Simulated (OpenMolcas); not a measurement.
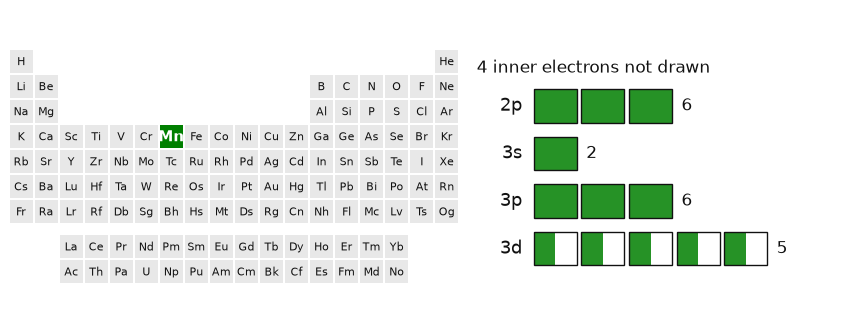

Left, the place of manganese in the periodic table; right, the outer shells of the leading configuration of the lowest level: a box for each of the 2l + 1 orbitals, shaded by the share of the shell that is filled, with the electron count at the right.

# Mn²⁺: multiconfigurational calculation (part 1 of 2)

System: Mn²⁺, among 6 point charges of −0.65 e at 1.69 Å, tetragonal octahedron (D4h), axial distortion 1.09, whose field is part of the energies.
Method: state-averaged CASSCF, active space 5 electrons in the shell 3d, basis ANO-RCC-VDZP, DKH2 scalar Hamiltonian, spin-orbit coupling by RASSI with atomic mean-field integrals (OpenMolcas).

**Input**
```
&GATEWAY
Coord
1

Mn 0.0 0.0 0.0
Basis=ANO-RCC-VDZP
Group=XYZ
NoMove
AngMom=0.0 0.0 0.0
AMFI
XField
3 Angstrom 0
1.690000 0.000000 0.000000 -0.650000
0.000000 1.690000 0.000000 -0.650000
0.000000 0.000000 1.842100 -0.650000
&SEWARD
&RASSCF
FileOrb=start.orb
Symmetry=1
Spin=6
nActEl=5 0 0
Inactive=3 6
Ras2=5 0
CIRoot=1 1 1
SDav=1
CIMx=300
Iter=120 100
PrWF=0.3
OrbListing=Nothing
MaxOrb=0
>>> COPY $Project.JobIph JOB001
&RASSCF
FileOrb=start.orb
Symmetry=1
Spin=4
nActEl=5 0 0
Inactive=3 6
Ras2=5 0
CIRoot=24 24 1
SDav=24
CIMx=300
Iter=120 100
PrWF=0.3
OrbListing=Nothing
MaxOrb=0
>>> COPY $Project.JobIph JOB002
&RASSCF
FileOrb=start.orb
Symmetry=1
Spin=2
nActEl=5 0 0
Inactive=3 6
Ras2=5 0
CIRoot=75 75 1
SDav=75
CIMx=300
Iter=120 100
PrWF=0.3
OrbListing=Nothing
MaxOrb=0
>>> COPY $Project.JobIph JOB003
&RASSI
NrOfJobIphs=3 1 24 75
1
1 2 3 4 5 6 7 8 9 10 11 12 13 14 15 16 17 18 19 20 21 22 23 24
1 2 3 4 5 6 7 8 9 10 11 12 13 14 15 16 17 18 19 20 21 22 23 24 25 26 27
28 29 30 31 32 33 34 35 36 37 38 39 40 41 42 43 44 45 46 47 48 49 50 51
52 53 54 55 56 57 58 59 60 61 62 63 64 65 66 67 68 69 70 71 72 73 74 75
IphNames
JOB001
JOB002
JOB003
EJob
SpinOrbit
DIPRint=1.0
SOCoupling=1000.0
Subsets=2
Property=9
'ANGMOM' 1 'ANGMOM' 2 'ANGMOM' 3 'MLTPL  1' 1 'MLTPL  1' 2 'MLTPL  1' 3
'AMFI' 1 'AMFI' 2 'AMFI' 3
SOProperty=3
'ANGMOM' 1 'ANGMOM' 2 'ANGMOM' 3
```

The file start.orb holds starting orbitals from an earlier step. A driver script formed the levels outside the program, from RASSI's spin-orbit matrix and the active-space energies, averaged over the components of each term or state.

Hardware: 1 CPU thread, shared host.

**The program's output (extracts)**
```
--- SEWARD ---
Basis set label: MN.ANO-RCC...5S4P2D1F.

      Electronic valence basis set:
      ------------------
      Associated Effective Charge  25.000000 au
      Associated Actual Charge     25.000000 au
      Nuclear Model: Point charge

      Shell  nPrim  nBasis  Cartesian Spherical Contaminant
         s      21       5        X
         p      15       4        X
         d      10       2                 X
         f       6       1                 X
                  Relativistic Douglas-Kroll-Hess integrals:
                    - DKH order of Hamiltonian: 2
                    - DKH order of Properties : 0
                  Atomic mean-field integrals
--- RASSCF ---
Wave function specifications:
      -----------------------------

      Number of closed shell electrons          18
      Number of electrons in active shells       5
      Max number of holes in RAS1 space          0
      Max nr of electrons in RAS3 space          0
      Number of inactive orbitals                9
      Number of active orbitals                  5
      Number of secondary orbitals              20
      Spin quantum number                      2.5
      State symmetry                             1
Orbital specifications:
      -----------------------

      Symmetry species                           1   2
                                                ag  au
      Frozen orbitals                            0   0
      Inactive orbitals                          3   6
      Active orbitals                            5   0
      RAS1 orbitals                              0   0
      RAS2 orbitals                              5   0
      RAS3 orbitals                              0   0
      Secondary orbitals                         7  13
      Deleted orbitals                           0   0
      Number of basis functions                 15  19
      Number of CSFs                             1
      Number of root(s) required                 1
      Iter CI   SX   CI       RASSCF       Energy    max ROT     max BLB   max BLB  Level Ln srch  Step   QN
          iter iter root      energy       change     param      element    value   shift minimum  type update
 Nr of preliminary CI iterations:   1
      Total energies have been shifted. Add                -1000.00 au
        1   1    6    1  -158.96145585    0.00E+00  -7.22E-02    8  15 1  1.13E-01*  0.29   0.00    SX    NO
        2   1    7    1  -158.97827446   -1.68E-02*  2.48E-02    6  12 2  1.00E-01*  0.41   0.00    SX    NO
        3   1    6    1  -158.98222583   -3.95E-03* -1.44E-02    5  11 2 -3.63E-02*  0.35   0.00    SX    NO
        4   1    6    1  -158.98306783   -8.42E-04* -6.45E-03    6  12 2  2.15E-02*  0.38   0.00    SX    NO
        5   1    6    1  -158.98329158   -2.24E-04*  2.19E-03    5  11 2 -1.02E-02*  0.36   0.67    QN   YES
        6   1    5    1  -158.98336544   -7.39E-05* -4.81E-04    8  15 1  3.58E-04*  0.37   1.01    QN   YES
        7   1    5    1  -158.98336590   -4.61E-07* -3.62E-04    6   9 1 -1.38E-04*  0.37   1.75    LS   YES
        8   1    5    1  -158.98336601   -1.04E-07* -8.44E-05    6  13 1 -8.83E-05   0.37   1.00    QN   YES
        9   1    4    1  -158.98336603   -1.75E-08*  4.32E-05    6  13 1 -2.35E-05   0.37   1.29    QN   YES
       10   1    3    1  -158.98336603   -2.15E-09   8.47E-06    4  10 2 -6.89E-06   0.37   1.18    QN   YES
      Convergence after 10 iterations
       11   1    3    1  -158.98336603   -1.33E-10   8.47E-06    7  14 1  1.39E-06   0.37   1.18    QN   YES
      Natural orbitals and occupation numbers for root  1
      sym 1:   1.000000   1.000000   1.000000   1.000000   1.000000
::    RASSCF root number  1 Total energy:  -1158.98336603
--- RASSCF ---
Wave function specifications:
      -----------------------------

      Number of closed shell electrons          18
      Number of electrons in active shells       5
      Max number of holes in RAS1 space          0
      Max nr of electrons in RAS3 space          0
      Number of inactive orbitals                9
      Number of active orbitals                  5
      Number of secondary orbitals              20
      Spin quantum number                      1.5
      State symmetry                             1
Orbital specifications:
      -----------------------

      Symmetry species                           1   2
                                                ag  au
      Frozen orbitals                            0   0
      Inactive orbitals                          3   6
      Active orbitals                            5   0
      RAS1 orbitals                              0   0
      RAS2 orbitals                              5   0
      RAS3 orbitals                              0   0
      Secondary orbitals                         7  13
      Deleted orbitals                           0   0
      Number of basis functions                 15  19
      Number of CSFs                            24
      Number of root(s) required                24
      Iter CI   SX   CI       RASSCF       Energy    max ROT     max BLB   max BLB  Level Ln srch  Step   QN
          iter iter root      energy       change     param      element    value   shift minimum  type update
 Nr of preliminary CI iterations:   1
      Total energies have been shifted. Add                -1000.00 au
        1   1    5    0  -158.79896148    0.00E+00  -1.56E-02    8  15 1 -2.41E-02*  0.36   0.00    SX    NO
        2   1    6    0  -158.80029733   -1.34E-03* -3.93E-03    6  10 2 -2.49E-02*  0.33   0.00    SX    NO
        3   1    6    0  -158.80049688   -2.00E-04* -3.21E-03    4  12 2  7.04E-03*  0.34   0.00    SX    NO
        4   1    5    0  -158.80054271   -4.58E-05*  1.41E-03    6  10 2 -5.35E-03*  0.34   0.00    SX    NO
        5   1    6    0  -158.80055478   -1.21E-05*  5.42E-04    4  12 2  2.45E-03*  0.34   0.65    QN   YES
        6   1    5    0  -158.80055954   -4.76E-06* -8.32E-05    5   8 2  5.76E-05   0.34   1.01    QN   YES
        7   1    4    0  -158.80055956   -1.42E-08*  8.25E-05    6   9 1 -2.54E-05   0.34   1.65    QN   YES
        8   1    4    0  -158.80055956   -3.68E-09  -1.74E-05    4   9 2 -7.27E-06   0.34   1.10    QN   YES
      Convergence after  8 iterations
        9   1    4    0  -158.80055956   -2.25E-10  -1.74E-05    4  12 2  4.00E-06   0.34   1.10    QN   YES
      Natural orbitals and occupation numbers for root  1
      sym 1:   1.795865   1.000000   1.000000   1.000000   0.204135
      Natural orbitals and occupation numbers for root  2
      sym 1:   1.036155   1.514663   0.466420   1.212988   0.769773
      Natural orbitals and occupation numbers for root  3
      sym 1:   1.036155   1.212988   0.466420   1.514663   0.769773
::    RASSCF root number  1 Total energy:  -1158.84815473
::    RASSCF root number  2 Total energy:  -1158.84688539
::    RASSCF root number  3 Total energy:  -1158.84688539
::    RASSCF root number  4 Total energy:  -1158.84134258
::    RASSCF root number  5 Total energy:  -1158.84134258
::    RASSCF root number  6 Total energy:  -1158.84007399
::    RASSCF root number  7 Total energy:  -1158.83947754
::    RASSCF root number  8 Total energy:  -1158.83909060
::    RASSCF root number  9 Total energy:  -1158.83852066
::    RASSCF root number 10 Total energy:  -1158.81228386
::    RASSCF root number 11 Total energy:  -1158.81228386
::    RASSCF root number 12 Total energy:  -1158.80772417
::    RASSCF root number 13 Total energy:  -1158.80553063
::    RASSCF root number 14 Total energy:  -1158.80553063
::    RASSCF root number 15 Total energy:  -1158.80534878
::    RASSCF root number 16 Total energy:  -1158.80406165
::    RASSCF root number 17 Total energy:  -1158.80307328
::    RASSCF root number 18 Total energy:  -1158.74312037
::    RASSCF root number 19 Total energy:  -1158.74312037
::    RASSCF root number 20 Total energy:  -1158.74295913
::    RASSCF root number 21 Total energy:  -1158.74012779
::    RASSCF root number 22 Total energy:  -1158.73661197
::    RASSCF root number 23 Total energy:  -1158.73493975
::    RASSCF root number 24 Total energy:  -1158.73493975
--- RASSCF ---
Wave function specifications:
      -----------------------------

      Number of closed shell electrons          18
      Number of electrons in active shells       5
      Max number of holes in RAS1 space          0
      Max nr of electrons in RAS3 space          0
      Number of inactive orbitals                9
      Number of active orbitals                  5
      Number of secondary orbitals              20
      Spin quantum number                      0.5
      State symmetry                             1
Orbital specifications:
      -----------------------

      Symmetry species                           1   2
                                                ag  au
      Frozen orbitals                            0   0
      Inactive orbitals                          3   6
      Active orbitals                            5   0
      RAS1 orbitals                              0   0
      RAS2 orbitals                              5   0
      RAS3 orbitals                              0   0
      Secondary orbitals                         7  13
      Deleted orbitals                           0   0
      Number of basis functions                 15  19
      Number of CSFs                            75
      Number of root(s) required                75
      Iter CI   SX   CI       RASSCF       Energy    max ROT     max BLB   max BLB  Level Ln srch  Step   QN
          iter iter root      energy       change     param      element    value   shift minimum  type update
 Nr of preliminary CI iterations:   1
      Total energies have been shifted. Add                -1000.00 au
        1   1    5    0  -158.69182631    0.00E+00   9.19E-03    8  15 1 -1.35E-02*  0.33   0.00    SX    NO
        2   1    6    0  -158.69228857   -4.62E-04*  2.55E-03    5  11 2 -1.51E-02*  0.32   0.00    SX    NO
        3   1    6    0  -158.69236190   -7.33E-05*  2.07E-03    4  12 2  4.70E-03*  0.33   0.00    SX    NO
        4   1    5    0  -158.69238026   -1.84E-05* -9.70E-04    6  10 2 -3.51E-03*  0.32   0.00    SX    NO
        5   1    6    0  -158.69238554   -5.28E-06* -3.75E-04    4  12 2  1.71E-03*  0.32   0.65    QN   YES
        6   1    4    0  -158.69238785   -2.31E-06* -6.37E-05    6   9 1 -3.38E-05   0.32   1.01    QN   YES
        7   1    4    0  -158.69238785   -7.36E-09  -7.91E-05    6   9 1 -2.00E-05   0.32   1.93    QN   YES
      Convergence after  7 iterations
        8   1    4    0  -158.69238786   -2.96E-09  -7.91E-05    4   9 2 -6.49E-06   0.32   1.93    QN   YES
      Natural orbitals and occupation numbers for root  1
      sym 1:   1.617080   0.387063   0.296776   1.617080   1.082000
      Natural orbitals and occupation numbers for root  2
      sym 1:   1.572519   0.294032   0.478997   1.545319   1.109133
      Natural orbitals and occupation numbers for root  3
      sym 1:   1.572519   0.294032   1.545319   1.109133   0.478997
::    RASSCF root number  1 Total energy:  -1158.78966049
::    RASSCF root number  2 Total energy:  -1158.78863346
::    RASSCF root number  3 Total energy:  -1158.78863346
::    RASSCF root number  4 Total energy:  -1158.78478696
::    RASSCF root number  5 Total energy:  -1158.78389152
::    RASSCF root number  6 Total energy:  -1158.78285246
::    RASSCF root number  7 Total energy:  -1158.78285246
::    RASSCF root number  8 Total energy:  -1158.78262460
::    RASSCF root number  9 Total energy:  -1158.78156709
::    RASSCF root number 10 Total energy:  -1158.78156709
::    RASSCF root number 11 Total energy:  -1158.78036265
::    RASSCF root number 12 Total energy:  -1158.78028068
::    RASSCF root number 13 Total energy:  -1158.77783857
::    RASSCF root number 14 Total energy:  -1158.76331261
::    RASSCF root number 15 Total energy:  -1158.76159360
::    RASSCF root number 16 Total energy:  -1158.76159360
::    RASSCF root number 17 Total energy:  -1158.75623794
::    RASSCF root number 18 Total energy:  -1158.75565369
::    RASSCF root number 19 Total energy:  -1158.74908612
::    RASSCF root number 20 Total energy:  -1158.74908612
::    RASSCF root number 21 Total energy:  -1158.74759389
::    RASSCF root number 22 Total energy:  -1158.74356651
::    RASSCF root number 23 Total energy:  -1158.74356651
::    RASSCF root number 24 Total energy:  -1158.74218536
::    RASSCF root number 25 Total energy:  -1158.73861351
::    RASSCF root number 26 Total energy:  -1158.73482414
::    RASSCF root number 27 Total energy:  -1158.73482414
::    RASSCF root number 28 Total energy:  -1158.73449367
::    RASSCF root number 29 Total energy:  -1158.73338839
::    RASSCF root number 30 Total energy:  -1158.72965495
```

(Continued in part 2.) Outcome of the run: converged.

Cost: the OpenMolcas run behind this needed 33 s (wall time) on one thread (processor not recorded).
